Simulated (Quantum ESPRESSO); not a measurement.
The O K edge of atom 5 in TaAgO3 (R3c), with 1 Ta at 1.94 Å and 1 Ta at 2.03 Å (bent, 162°, site symmetry 1), was computed in 3 ways: full core hole (charged cell), half core hole and no core hole. Program and functional: Quantum ESPRESSO XSpectra, LDA, without spin-orbit coupling, Lorentzian half width 0.4 eV; cells of 10 atoms.

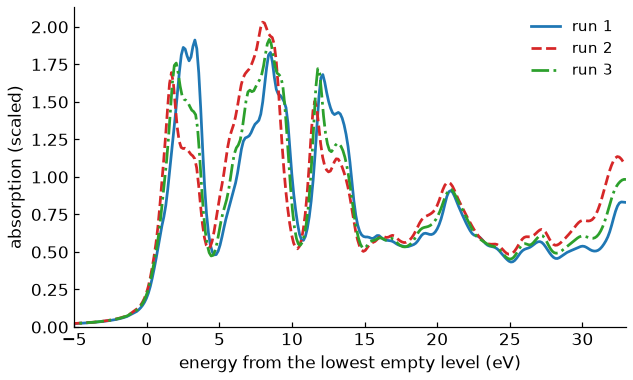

Each run is counted from its own lowest empty level or Fermi level and scaled to a mean of 1 over its first 20 eV. (XSpectra's own axis starts at xe0, in the gap; it has been shifted.)

Which run is which?

Run 1: no core hole (area from −2 to 6 eV 6.3, main maxima 2.5 eV (1.86), 3.3 eV (1.91), 8.5 eV (1.83) and 12.1 eV (1.68)). Run 2: full core hole (charged cell) (area from −2 to 6 eV 6.1, main maxima 1.7 eV (1.70), 8.0 eV (2.03), 11.6 eV (1.51) and 13.0 eV (1.12)). Run 3: half core hole (area from −2 to 6 eV 6.1, main maxima 2.0 eV (1.76), 8.4 eV (1.92), 11.8 eV (1.72) and 13.1 eV (1.22)). With each curve scaled to its own mean, the area from −2 to 6 eV with the hole is 6.1 against 6.3, and the centre of weight from −1 to 20 eV moves by -0.1 eV (first and strongest maxima below 20 eV: 2.5 eV (1.86), 3.3 eV (1.91) and 8.5 eV (1.83) without the hole, 1.7 eV (1.70), 8.0 eV (2.03) and 11.6 eV (1.51) with it); the shape changes all the same, by 30 % r.m.s.

Measured cost of this study's runs, whether or not they are used above (LDA, TaAgO3, 10 atoms, cutoff 50 Ry), all on 4 MPI ranks of AMD EPYC 9R14 (Zen 4), shared host:

| program | run | k-mesh | core hole | wall time |
| --- | --- | --- | --- | --- |
| Quantum ESPRESSO's pw.x | SCF | 6×6×6 | – | 2.2 min |
| Quantum ESPRESSO's xspectra.x | absorption spectrum | 5×5×5 | – | 2.2 min |
| Quantum ESPRESSO's pw.x | SCF | 5×5×5 | FCH | 96 s |
| Quantum ESPRESSO's xspectra.x | absorption spectrum | 6×6×6 | FCH | 3.2 min |
| Quantum ESPRESSO's pw.x | SCF | 5×5×5 | HCH | 94 s |
| Quantum ESPRESSO's xspectra.x | absorption spectrum | 6×6×6 | HCH | 3.5 min |

Each time is that of one step. Some steps read the files of earlier runs, which need not all be listed here.

[Hosts, paths, dates, database ids (printed as entryN), source tags and the programs' standing remarks are cut or masked in the printed files.]

[Lists of maxima count a maximum above −3 eV only where it reaches 4 % of the highest in the window and stands out from its surroundings by 2 % of it (1.5 % where it reaches 55 %); shoulders and weaker maxima are passed over, and of the rest the first, up to two pre-edge ones and the few strongest are named.]

[This study's Quantum ESPRESSO runs used version 7.5.]
